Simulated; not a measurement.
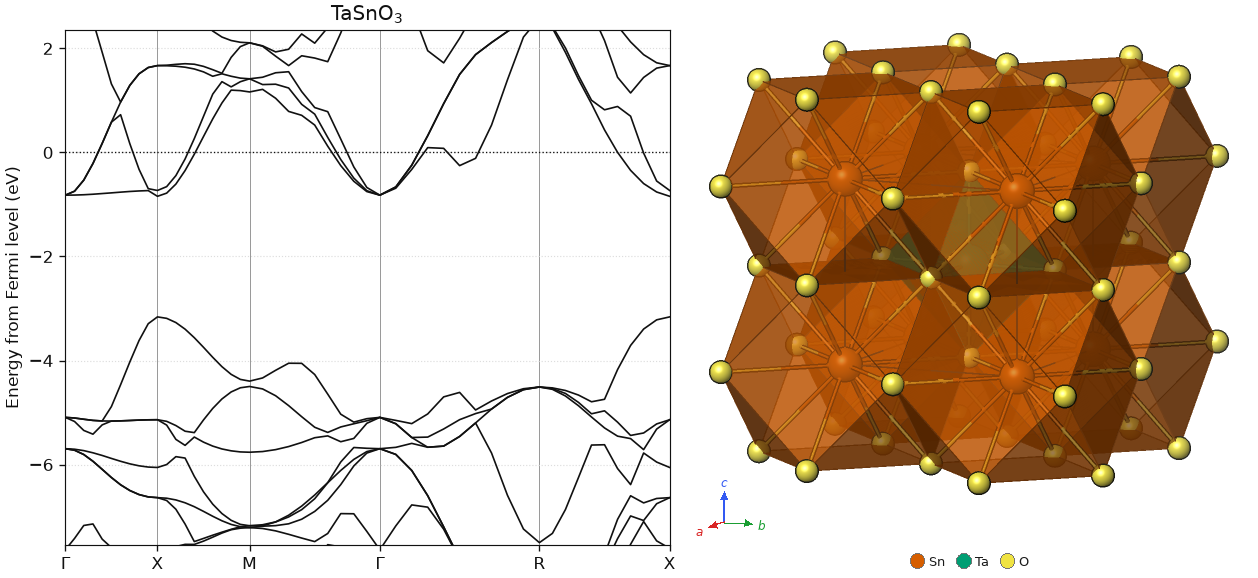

(Drawn from a calculation with the program.)

Band structure, beside the structure. Energies are counted from the Fermi level.

This input was run:

```
crystal:
  lattice:
    - [3.934435, 0.0, 0.0]
    - [0.0, 3.934435, 0.0]
    - [0.0, 0.0, 3.934435]
  atoms:
    - { symbol: Sn, position: [0.0, 0.0, 0.0] }
    - { symbol: Ta, position: [0.5, 0.5, 0.5] }
    - { symbol: O, position: [0.0, 0.5, 0.5] }
    - { symbol: O, position: [0.5, 0.0, 0.5] }
    - { symbol: O, position: [0.5, 0.5, 0.0] }
  symmetry: { tolerance: 0.0003 }
kpoints:
  mp_grid: { grid: [9, 9, 9], shift: [0, 0, 0] }
  band_path:
    path:
      - [0.0, 0.0, 0.0]
      - [0.0, 0.5, 0.0]
      - [0.5, 0.5, 0.0]
      - [0.0, 0.0, 0.0]
      - [0.5, 0.5, 0.5]
      - [0.0, 0.5, 0.0]
    npoints: 10
magnetization:
  spin_polarized: false
scf:
  occupations: { method: gaussian, width: 0.0655 }
  lower_state_search: "off"
  max_iter: 200
hamiltonian:
  pseudopotentials: { kind: paw }
  xc: r2scan
basis:
  ecutwfc: 500
  fft_grid_basis: typed
output:
  forces: true
  stress: true
  eigenvalues: true
  bader: true
  populations: true
  elf: true
  write_potential: true
  volumetric_format: npy
  dos:
    e_range: [-12, 8]
    de: 0.05
    projected: { site_lists: { O: [O], Sn: [Sn], Ta: [Ta] } }
checkpoint:
  read: saved_state
```

Q: Metal, semiconductor or insulator?

A: A metal: 3 bands cross the Fermi level along this path.

Q: On which lines of the path do bands cross the Fermi level?

A: Bands cross the Fermi level on every line of the path.

The electron count is odd and the run has no spin polarisation, so a magnetic state may lie lower. The cell is at 19 GPa in this functional. Spin-orbit coupling is left out, which matters for Ta.

Time and hardware: the run behind this (5 atoms in its input) needed 37 s (wall time) on one thread (processor not recorded). The program was a development build.
